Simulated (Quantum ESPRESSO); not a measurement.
# Ti K ELNES/XANES of CaTiO3 (perovskite at 1598 K, I4/mcm) from DFT, part 2 of 3

What does one-electron theory with a core hole give for the Ti K edge of CaTiO3 (perovskite at 1598 K, I4/mcm)?

Quantum ESPRESSO 7.5; X-ray absorption near-edge structure, plane-wave PAW PBEsol, one-electron final states by a Lanczos continued fraction.

So far. Step 2 (The field without a hole): The mesh shows a gap of 1.83 eV, so the hole is first treated in a charged cell, without the excited electron. Step 3 (Spectrum without a core hole, Ti atom 1): Main maxima below 30 eV (height): 4.2 eV (0.44), 13.9 eV (4.29), 22.7 eV (4.66) and 25.7 eV (2.79). A K edge sees empty p states. The first eV above the zero hold little dipole weight, as the lowest empty bands are of d character; the main edge, of 4p character, rises through 0.6 near 12 eV above the zero.

### Step 6. The atom with a core hole

Level of this step: all-electron atom with a core hole and its PAW potential, PBEsol, scalar-relativistic (Quantum ESPRESSO).

The frozen core must hold the hole, so the absorber gets a data set of its own.

Ti.pbesol-nx-kjpaw-1sch.ld1.in

```
&input
   title='Ti', zed=22., rel=1, iswitch=3, dft='PBESOL',
   config='1s1 2s2 2p6 3s2 3p6 4s2 4p0 3d3'
/
&inputp
   file_pseudopw='Ti.pbesol-nx-kjpaw-1sch.UPF', author='',
   lpaw=.true.,
   pseudotype=3,
   lloc=-1,
   rcloc=2.55,
   which_augfun='PSQ',
   rmatch_augfun_nc=.true.,
   nlcc=.true.,
   new_core_ps=.true.,
   rcore=1.3,
   tm=.true.,
   zval=5,
   lgipaw_reconstruction=.true., use_paw_as_gipaw=.true.
/
6
4S  1  0  2.00  0.00  2.00  2.75  0.0
4S  1  0  0.00  3.00  2.00  2.75  0.0
4P  2  1  0.00  0.00  2.00  2.75  0.0
4P  2  1  0.00  3.00  2.00  2.75  0.0
3D  3  2  3.00  0.00  1.20  2.30  0.0
3D  3  2  0.00  0.30  1.20  2.30  0.0
```

On the command line:

```console
ld1.x < Ti.pbesol-nx-kjpaw-1sch.ld1.in > Ti.pbesol-nx-kjpaw-1sch.ld1.out
```

Output:

```text
     [... banner and references ...]
PAW data will be used for GIPAW calculation
     --------------------------- All-electron run ----------------------------

     Ti
     scalar relativistic calculation

     atomic number is 22.00
     dft =PBESOL   lsd =0 sic =0 latt =0  beta=0.20 tr2=1.0E-14
     Exchange-correlation= PBESOL
                           (   1   4  10   8   0   0   0)
     mesh =1177 r(mesh) = 100.37945 a.u. xmin = -7.00 dx = 0.01250
     1 Ry =  13.60569312 eV, c = 137.03599908

     n l     nl                  e(Ry)          e(Ha)          e(eV)
     1 0     1S 1( 1.00)      -375.2499      -187.6250     -5105.5354
     2 0     2S 1( 2.00)       -42.9929       -21.4965      -584.9488
     2 1     2P 1( 6.00)       -36.9039       -18.4519      -502.1028
[...]
final scf error:  7.8E-15 reached in  34 iterations

     Etot =   -1339.233061 Ry,    -669.616530 Ha,  -18221.194046 eV

     Ekin =    1348.218736 Ry,     674.109368 Ha,   18343.450390 eV
     Encl =   -3264.281020 Ry,   -1632.140510 Ha,  -44412.805822 eV
     Eh   =     647.016549 Ry,     323.508274 Ha,    8803.108610 eV
     Exc  =     -70.187326 Ry,     -35.093663 Ha,    -954.947223 eV

     normalization and overlap integrals

     s(1S/1S) =  1.000000  <r> =   0.0687  <r2> =    0.0063  r(max) =   0.0449
     s(1S/2S) = -0.002294
     s(1S/3S) = -0.000832
     s(1S/4S) = -0.000221
     s(2S/2S) =  1.000000  <r> =   0.3142  <r2> =    0.1166  r(max) =   0.2616
[...]
s(2P/2P) =  1.000000  <r> =   0.2753  <r2> =    0.0933  r(max) =   0.2089
     s(2P/3P) = -0.000379
     s(2P/4P) = -0.000073
     s(3S/3S) =  1.000000  <r> =   0.9642  <r2> =    1.0732  r(max) =   0.8365
[...]
Ekin =    1348.218736 Ry,     674.109368 Ha,   18343.450390 eV
     Encl =   -3264.281020 Ry,   -1632.140510 Ha,  -44412.805822 eV
     Eh   =     647.016549 Ry,     323.508274 Ha,    8803.108610 eV
     Exc  =     -70.187326 Ry,     -35.093663 Ha,    -954.947223 eV

     normalization and overlap integrals

[...]
s(2S/4S) = -0.000124
     s(2P/2P) =  1.000000  <r> =   0.2753  <r2> =    0.0933  r(max) =   0.2089
     s(2P/3P) = -0.000379
     s(2P/4P) = -0.000073
     s(3S/3S) =  1.000000  <r> =   0.9642  <r2> =    1.0732  r(max) =   0.8365
     s(3S/4S) = -0.000070
     s(3P/3P) =  1.000000  <r> =   1.0188  <r2> =    1.2243  r(max) =   0.8470
     s(3P/4P) = -0.000043
     s(4S/4S) =  1.000000  <r> =   3.3909  <r2> =   13.2806  r(max) =   2.8122
     s(4P/4P) =  1.000000  <r> =   4.6492  <r2> =   25.6325  r(max) =   3.6563
     s(3D/3D) =  1.000000  <r> =   1.4284  <r2> =    2.7640  r(max) =   0.8904

     ------------------------ End of All-electron run ------------------------

     ---------------------- Testing the pseudopotential ----------------------

     Ti
     scalar relativistic calculation

     atomic number is 22.00   valence charge is  5.00
     dft = SLA  PW   PSX  PSC   lsd =0 sic =0 latt =0  beta=0.20 tr2=1.0E-14
     mesh =1177 r(mesh) = 100.37945 xmin = -7.00 dx = 0.01250

     n l     nl             e AE (Ry)        e PS (Ry)    De AE-PS (Ry)
[...]
2 1     4P   1( 0.00)       -0.10859       -0.10859       -0.00000
     3 2     3D   1( 3.00)       -0.40361       -0.40361        0.00000

     eps = 6.3E-18  iter =  4

     Etot =   -1339.233061 Ry,    -669.616530 Ha,  -18221.194046 eV
     Etotps =   -77.014915 Ry,     -38.507457 Ha,   -1047.841295 eV

     Ekin =      31.064069 Ry,      15.532034 Ha,     422.648189 eV
     Encl =     -48.927781 Ry,     -24.463890 Ha,    -665.696372 eV
     Ehrt =      11.036122 Ry,       5.518061 Ha,     150.154092 eV
     Ecxc =     -70.187325 Ry,     -35.093662 Ha,    -954.947204 eV
     (Ecc =     -16.411763 Ry,      -8.205882 Ha,    -223.293415 eV)

     ---------------------- End of pseudopotential test ----------------------
```

Run time: 0.81 s. Hardware: 1 MPI rank of Arm Neoverse V1, shared host; peak memory 0.13 GiB.

Removing the core electron and adding it to the valence shell costs the free atom 4979.2 eV.

### Step 7. Cell with FCH, Ti atom 1

The holes are 5.5 Å apart. The excited electron is left out and a uniform background balances the charge.

scf.in

```
&control
   calculation='scf', prefix='x', pseudo_dir='../pp', outdir='tmp', tprnfor=.true.
/
&system
   ibrav=0, nat=10, ntyp=4, nbnd=36
   ecutwfc=47, ecutrho=360
   occupations='fixed'
   tot_charge=1
/
&electrons
   conv_thr=1.0e-07, electron_maxstep=120
   mixing_beta=0.5
/
ATOMIC_SPECIES
Ti0 1.0 Ti.pbesol-nx-kjpaw-1sch.UPF
Ti 1.0 Ti.pbesol-nx-kjpaw.UPF
Ca 1.0 Ca.pbesol-spn-kjpaw.UPF
O 1.0 O.pbesol-n-kjpaw.UPF
CELL_PARAMETERS angstrom
  -5.49840000 0.00000000 0.00000000
  0.00000000 5.49840000 0.00000000
  2.74920000 -2.74920000 -3.89140000
ATOMIC_POSITIONS crystal
Ti0  0.50000000 0.50000000 0.00000000
Ti   0.00000000 0.00000000 0.00000000
Ca   0.25000000 0.75000000 0.50000000
Ca   0.75000000 0.25000000 0.50000000
O    0.27160000 0.77160000 0.00000000
O    0.22840000 0.27160000 0.00000000
O    0.72840000 0.22840000 0.00000000
O    0.77160000 0.72840000 0.00000000
O    0.25000000 0.25000000 0.50000000
O    0.75000000 0.75000000 0.50000000
K_POINTS automatic
5 5 5 0 0 0
```

On the command line:

```console
OMP_NUM_THREADS=1 mpirun --oversubscribe --bind-to none -np 4 pw.x -nk 4 -in scf.in > scf.out
```

Output:

```text
     [... banner and references ...]
[banner, memory and clock lines left out]
using ibrav=0 with symmetry is DISCOURAGED, use correct ibrav instead

     G-vector sticks info

     bravais-lattice index     =            0
     lattice parameter (alat)  =      10.3905  a.u.
     unit-cell volume          =     793.9171 (a.u.)^3
     number of atoms/cell      =           10
     number of atomic types    =            4
     number of electrons       =        64.00
     number of Kohn-Sham states=           36
     kinetic-energy cutoff     =      47.0000  Ry
     charge density cutoff     =     360.0000  Ry
     scf convergence threshold =      1.0E-07
     mixing beta               =       0.5000
     number of iterations used =            8  plain     mixing
     Exchange-correlation= SLA  PW   PSX  PSC
                           (   1   4  10   8   0   0   0)

     celldm(1)=  10.390470  celldm(2)=   0.000000  celldm(3)=   0.000000
     celldm(4)=   0.000000  celldm(5)=   0.000000  celldm(6)=   0.000000

     crystal axes: (cart. coord. in units of alat)
               a(1) = (  -1.000000   0.000000   0.000000 )
               a(2) = (   0.000000   1.000000   0.000000 )
               a(3) = (   0.500000  -0.500000  -0.707733 )

     reciprocal axes: (cart. coord. in units 2 pi/alat)
               b(1) = ( -1.000000  0.000000 -0.706481 )
               b(2) = (  0.000000  1.000000 -0.706481 )
               b(3) = (  0.000000  0.000000 -1.412962 )

     PseudoPot. #1 for Ti:     Pseudo is Projector augmented-wave + core cor, Zval =  5.0

     PseudoPot. #2 for Ti:     Pseudo is Projector augmented-wave + core cor, Zval =  4.0

[...]
Davidson diagonalization with overlap
     ethr =  2.19E-10,  avg # of iterations =  4.9

     total energy              =    -675.74417405 Ry
     estimated scf accuracy    <       0.00000011 Ry

     iteration # 23     ecut=    47.00 Ry     beta= 0.50
     Davidson diagonalization with overlap
     ethr =  1.69E-10,  avg # of iterations =  5.5

     End of self-consistent calculation

          k = 0.0000 0.0000-0.0000 (  4285 PWs)   bands (ev):

   -31.2814 -31.2633 -12.4067 -12.4004 -12.4004 -12.3290 -12.3290 -12.3101
   -10.3369  -9.2428  -9.1946  -9.0499  -9.0148  -9.0148   2.3386   2.6075
     2.6293   2.8728   2.8728   2.8860   3.9647   3.9757   3.9757   6.0552
     6.0886   6.0886   6.6875   6.7048   6.7048   7.0112   7.1011   7.1011
     7.7046   7.7364   7.7364   9.7932

     [... bands of 20 further k-points ...]

     highest occupied, lowest unoccupied level (ev):     7.1270    7.7046

!    total energy              =    -675.74417410 Ry
     total all-electron energy =     -6665.824168 Ry
     estimated scf accuracy    <          2.6E-09 Ry

     The total energy is the sum of the following terms:
     one-electron contribution =     -66.00327770 Ry
     hartree contribution      =      73.90216224 Ry
     xc contribution           =    -109.84817917 Ry
     ewald contribution        =    -291.53548772 Ry
     one-center paw contrib.   =    -282.25939174 Ry

     convergence has been achieved in  23 iterations

     Forces acting on atoms (cartesian axes, Ry/au):

     atom    1 type  1   force =     0.00000000    0.00000000   -0.00000000
     atom    2 type  2   force =     0.00000000    0.00000000   -0.00000000
     atom    3 type  3   force =     0.00000000    0.00000000   -0.00000000
[...]
atom    9 type  4   force =     0.00000000    0.00000000   -0.05551987
     atom   10 type  4   force =     0.00000000    0.00000000    0.05551987

     Total force =     0.133539     Total SCF correction =     0.000063

     XML data file, charge density, pseudopotentials, collected wavefunctions
```

It took 1.7 min on 4 MPI ranks; peak memory 0.21 GiB.

Energy with the hole: -90693.158 eV, cores included.

### Step 8. Spectrum with FCH, Ti atom 1

The Lanczos recursion gives the spectrum without computing empty bands; each polarisation needs a run of its own on the full k mesh. xe0 is set between filled and empty states, and states below it are cut. The file of filecore holds the core orbital, taken from the hole-free data set.

xspectra.in

```
&input_xspectra
   calculation='xanes_dipole', edge='K'
   prefix='x', outdir='tmp', xiabs=1, xe0=7.4158
   xonly_plot=.false., x_save_file='xanes.sav'
   xniter=3000, xcheck_conv=20, xerror=0.005
   xcoordcrys=.false., xepsilon(1)=1, xepsilon(2)=0, xepsilon(3)=0
/
&plot
   xnepoint=413, xemin=-10, xemax=45, terminator=.true., cut_occ_states=.true.
   xgamma=0.4
/
&pseudos
   filecore='../Ti.wfc'
/
&cut_occ
   cut_desmooth=0.1, cut_stepl=0.05, cut_stepu=0.05, cut_ierror=1e-5
/
5 5 5 0 0 0
```

xspectra_1.in, as its differences from xspectra.in of step 8:

```diff
@@ -5,3 +5,3 @@
    xniter=3000, xcheck_conv=20, xerror=0.005
-   xcoordcrys=.false., xepsilon(1)=1, xepsilon(2)=0, xepsilon(3)=0
+   xcoordcrys=.false., xepsilon(1)=0, xepsilon(2)=0, xepsilon(3)=1
 /
```

On the command line:

```console
OMP_NUM_THREADS=1 mpirun --oversubscribe --bind-to none -np 4 xspectra.x -nk 4 -in xspectra.in > xspectra.out
```

Output:

```text
     [... banner and references ...]
Reading input_file

     calculation: xanes_dipole

     xepsilon  [cartesian coordinates]:   1.000000   0.000000   0.000000

     xonly_plot: FALSE
        => complete calculation: Lanczos + spectrum plot

     filecore (core-wavefunction file): ../Ti.wfc

     main plot parameters:
        cut_occ_states: TRUE
        gamma_mode:  constant
        -> using xgamma [eV]:  0.40
        xemin [eV]: -10.00
        xemax [eV]:  45.00
        xnepoint:  413
        xe0 [eV]:   7.415800 (energy zero read in input file)

     WARNING: variable ef_r is obsolete

                      Reading SCF save directory: x.save

     tmp/x.save/

     Exchange-correlation= PBESOL
                           (   1   4  10   8   0   0   0)

     G-vector sticks info

                           Getting the Fermi energy

     From SCF save directory:
        ehomo [eV]:    7.1270 (highest occupied level)
        elumo [eV]:    7.7046 (lowest occupied level)
        ef    [eV]:    7.1270

     -> ef (in eV) will be written in x_save_file

                           Energy zero of the spectrum

     -> ef will NOT be used as energy zero of the spectrum
       (because xe0 read in input file)

     G-vector sticks info

     bravais-lattice index     =            0
     lattice parameter (alat)  =      10.3905  a.u.
     unit-cell volume          =     793.9171 (a.u.)^3
     number of atoms/cell      =           10
     number of atomic types    =            4
     number of electrons       =        64.00
     number of Kohn-Sham states=           36
     kinetic-energy cutoff     =      47.0000  Ry
     charge density cutoff     =     360.0000  Ry
     Exchange-correlation= PBESOL
                           (   1   4  10   8   0   0   0)

     celldm(1)=  10.390470  celldm(2)=   0.000000  celldm(3)=   0.000000
     celldm(4)=   0.000000  celldm(5)=   0.000000  celldm(6)=   0.000000

     crystal axes: (cart. coord. in units of alat)
               a(1) = (  -1.000000   0.000000   0.000000 )
               a(2) = (   0.000000   1.000000   0.000000 )
               a(3) = (   0.500000  -0.500000  -0.707733 )

     reciprocal axes: (cart. coord. in units 2 pi/alat)
               b(1) = ( -1.000000  0.000000 -0.706481 )
               b(2) = (  0.000000  1.000000 -0.706481 )
               b(3) = (  0.000000  0.000000 -1.412962 )

     PseudoPot. #1 for Ti:     Pseudo is Projector augmented-wave + core cor, Zval =  5.0

     PseudoPot. #2 for Ti:     Pseudo is Projector augmented-wave + core cor, Zval =  4.0

     PseudoPot. #3 for Ca:     Pseudo is Projector augmented-wave + core cor, Zval = 10.0

     ../pp/O.pbesol-n-kjpaw.UPF
     Pseudo is Projector augmented-wave + core cor, Zval =  6.0
     Shape of augmentation charge: PSQ
     Using radial grid of 1095 points,  4 beta functions with:
                l(1) =   0
                l(2) =   0
                l(3) =   1
                l(4) =   1
     Q(r) pseudized with 0 coefficients

     atomic species   valence    mass     pseudopotential
     Ti0               5.00     1.00000     Ti( 1.00)
     Ti                4.00     1.00000     Ti( 1.00)
     Ca               10.00     1.00000     Ca( 1.00)
     O                 6.00     1.00000     O ( 1.00)

      8 Sym. Ops., with inversion, found

   Cartesian axes

     site n.     atom                  positions (alat units)
         1        Ti0    tau(   1) = (  -0.5000000   0.5000000   0.0000000  )
         2        Ti     tau(   2) = (   0.0000000   0.0000000   0.0000000  )
         3        Ca     tau(   3) = (   0.0000000   0.5000000  -0.3538666  )
         4        Ca     tau(   4) = (  -0.5000000   0.0000000  -0.3538666  )
         5        O      tau(   5) = (  -0.2716000   0.7716000   0.0000000  )
         6        O      tau(   6) = (  -0.2284000   0.2716000   0.0000000  )
         7        O      tau(   7) = (  -0.7284000   0.2284000   0.0000000  )
         8        O      tau(   8) = (  -0.7716000   0.7284000   0.0000000  )
         9        O      tau(   9) = (   0.0000000   0.0000000  -0.3538666  )
        10        O      tau(  10) = (  -0.5000000   0.5000000  -0.3538666  )

     number of k points=   125

     Number of k-points >= 100: set verbosity='high' to print them.

     Dense  grid:    91465 G-vectors     FFT dimensions: (  64,  64,  64)

     Smooth grid:    34621 G-vectors     FFT dimensions: (  45,  45,  45)

     The potential is recalculated from file :
     tmp/x.save/charge-density

     Starting wfcs are   58 atomic wfcs
     Checking if some PAW data can be deallocated...

               Reading core wavefunction file for the absorbing atom

     ../Ti.wfc successfully read

                              Attributing the PAW radii
                     for the absorbing atom [units: Bohr radius]

        PAW proj 1: r_paw(l= 0)= 4.12  (1.5*r_cut)
        PAW proj 2: r_paw(l= 0)= 4.12  (1.5*r_cut)
        PAW proj 3: r_paw(l= 1)= 4.12  (1.5*r_cut)
        PAW proj 4: r_paw(l= 1)= 4.12  (1.5*r_cut)
        PAW proj 5: r_paw(l= 2)= 3.45  (1.5*r_cut)
        PAW proj 6: r_paw(l= 2)= 3.45  (1.5*r_cut)

        NB: The calculation will not necessary use all these r_paw values.
            - For a edge in the electric-dipole approximation,
              only the r_paw(l=1) values are used.
            - For a K edge in the electric-quadrupole approximation,
              only the r_paw(l=2) values are used.

            - For a L2 or L3 edge in the electric-quadrupole approximation,

              all projectors (s, p and d) are used.

                          Starting XANES calculation
                     in the electric dipole approximation

     Method of calculation based on the Lanczos recursion algorithm
        - STEP 1: Construction of a kpoint-dependent Lanczos basis,
          in which the Hamiltonian is tridiagonal (each 'iter'
          corresponds to the calculation of one more Lanczos vector)
        - STEP 2: Calculation of the cross-section as a continued fraction
          averaged over the k-points.

     ... Begin STEP 1 ...

        Radial transition matrix element(s) used in the calculation of the
        initial vector of the Lanczos basis (|tilde{phi}_abs> normalized)
        | For PAW proj. (l=1) #1: radial matrix element =   0.005607935
        | For PAW proj. (l=1) #2: radial matrix element =   0.009564726

NB: the    32 k-point are not all listed below because npool=  4
        |-------------------------------------------------------------
        ! k-point #     1:  ( 0.0000,  0.0000, -0.0000),  0.0160,   1
        |-------------------------------------------------------------
 okvan= T
        |   Norm of the initial Lanczos vector: 0.68901866E-02
        |   Estimated error at iter     20:   1.00437155
        |   Estimated error at iter     40:   0.62265568
        |   Estimated error at iter     60:   0.35195240
        |   Estimated error at iter     80:   0.45945522
        |   Estimated error at iter    100:   0.04887290
[...]
!   => CONVERGED at iter    140 with error=  0.00152438
        |-------------------------------------------------------------
        ! k-point #     2:  ( 0.0000,  0.0000, -0.2826),  0.0160,   1
        |-------------------------------------------------------------
 okvan= T
        |   Norm of the initial Lanczos vector: 0.68902006E-02
[...]
!   => CONVERGED at iter    260 with error=  0.00300487
        |-------------------------------------------------------------
     [... 29 further k-points ...]
        ! k-point #    32:  (-0.2000,  0.2000, -0.5652),  0.0160,   1
        |-------------------------------------------------------------
 okvan= T
        |   Norm of the initial Lanczos vector: 0.68901938E-02
[...]
|   Estimated error at iter    440:   0.01335289
        |   Estimated error at iter    460:   0.01346745
        |   Estimated error at iter    480:   0.00918788
        !   => CONVERGED at iter    500 with error=  0.00473338

     Results of STEP 1 successfully written in x_save_file
     x_save_file name:
     ->  xanes.sav
     x_save_file version:  2

     ... End STEP 1 ...

     ... Begin STEP 2 ...

     The spectrum is calculated using the following parameters:
        xe0 [eV]:    7.4158
        the occupied states are elimintate from the spectrum
        xemin [eV]: -10.00
        xemax [eV]:  45.00
        xnepoint:  413
        constant broadening parameter [eV]:    0.400
        Core level energy [eV]:  -4966.
         (from electron binding energy of neutral atoms in X-ray data booklet)

     Cross-section successfully written in xanes.dat

     ... End STEP 2 ...

                                END JOB XSpectra
```

The job ended after 2.8 min (4 MPI ranks; peak memory 0.15 GiB).

The Ti K spectrum, Ti atom 1, full core hole (charged cell) (energy from the lowest empty level; intensity scaled to a mean of 1 over the first 20 eV; the points at xe0, where the cut of filled states can leave a spike, are interpolated; polarised curves are means over the symmetry-equivalent atoms):

```
E (eV)  isotropic  ε ⊥ c  ε ∥ c
  -2.0       0.02   0.02   0.02
  -0.5       0.02   0.03   0.02
   1.0       0.04   0.04   0.04
   2.5       0.13   0.13   0.12
   4.0       0.09   0.09   0.09
   5.5       0.47   0.47   0.47
   7.0       0.21   0.21   0.21
   8.5       0.12   0.12   0.12
  10.0       0.18   0.18   0.17
  11.5       0.40   0.41   0.37
  13.0       0.50   0.51   0.48
  14.5       1.86   1.88   1.83
  16.0       4.81   4.87   4.67
  17.5       2.21   2.19   2.25
  19.0       1.80   1.86   1.67
  20.5       1.19   1.25   1.07
  22.0       2.83   3.00   2.47
  23.5       4.53   3.81   5.97
  25.0       3.66   3.89   3.21
  26.5       2.14   2.18   2.07
  28.0       1.85   1.86   1.83
  29.5       2.17   2.19   2.14
  31.0       3.11   3.21   2.92
```

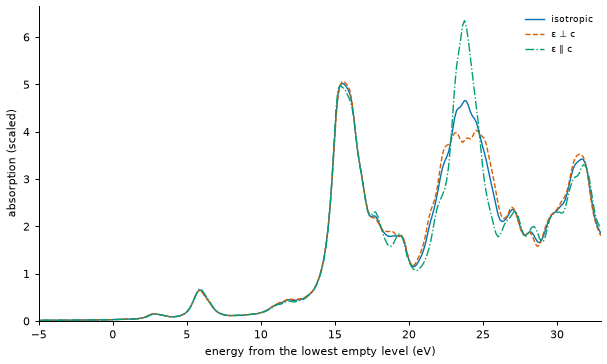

The Ti K edge, Ti atom 1, full core hole (charged cell): main maxima at 15.5, 23.8 and 27.0 eV.

Main maxima below 30 eV (height): 5.9 eV (0.66), 15.5 eV (5.02), 23.8 eV (4.66) and 27.0 eV (2.35). A K edge sees empty p states. The first eV above the zero hold little dipole weight, as the lowest empty bands are of d character; the main edge, of 4p character, rises through 0.6 near 13 eV above the zero.

The hole costs E(hole) − E(ground) = 4971.27 eV, and the lowest empty level of the hole cell lies at 7.70 eV, which puts the zero at 4978.97 eV. One term is added: -22.82 eV, since the hole is spin-paired here and a spin-polarised one costs that much less in the free atom (computed apart). The photon energy is then 4956.15 eV. The tabulated edge of the element is 4966 eV. The functional and the charged cell's background leave an error in such absolute values: in the free atom PBEsol prices this hole 6.2 eV below PBE (computed apart), and PBE is itself good to a few eV.

(Continued in part 3 of 3.)

[Banner, clock and machine lines of the logs are left out without a mark of their own.]

[Logs are printed without paths, hosts, clocks, repeated set-up lines and the standing remarks that a program may print on its own settings, such as how far it seeks lower states.]

[Hosts, paths, dates, database ids (printed as entryN), source tags and the programs' standing remarks are cut or masked in the printed files.]

[Lists of maxima count a maximum above −3 eV only where it reaches 4 % of the highest in the window and stands out from its surroundings by 2 % of it (1.5 % where it reaches 55 %); shoulders and weaker maxima are passed over, and of the rest the first, up to two pre-edge ones and the few strongest are named.]
